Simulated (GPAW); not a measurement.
# The band structure of ZnCdSe₂

ZnCdSe₂, trigonal, space group P3m1 (No. 156); a = 4.225 Å and c = 6.925 Å. The bands below were taken from an LDA calculation by GPAW (a plane-wave cutoff of 600 eV). Dots are the computed points. Zero is the top of the valence band.

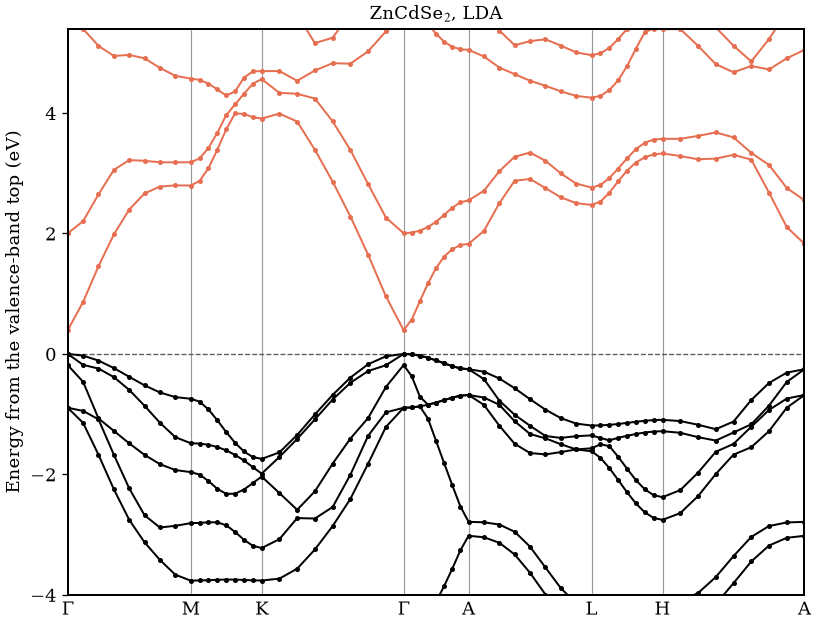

**Where on the path does the valence band peak?** At Γ.

**Where does the lowest empty state lie?** At Γ.

**Is the gap on this path direct, and how large is it?** Direct, 0.39 eV.

Gaps from LDA tend to fall short of measured ones, often by a third or more. Spin–orbit coupling isn't included. Whether ZnCdSe₂ takes this structure at room conditions isn't tested here.

Wall times in the study that this comes from, which may hold more runs than are used here (GPAW, LDA, ZnCdSe2, 4 atoms, cutoff 600 eV), all on 4 MPI ranks of Arm Neoverse V2, shared host:

| run | k-mesh | wall time |
| --- | --- | --- |
| SCF | 6×6×4 | 10 s |
| bands | – | 25 s |

Each time is that of one step. Some steps read the files of earlier runs, which need not all be listed here.
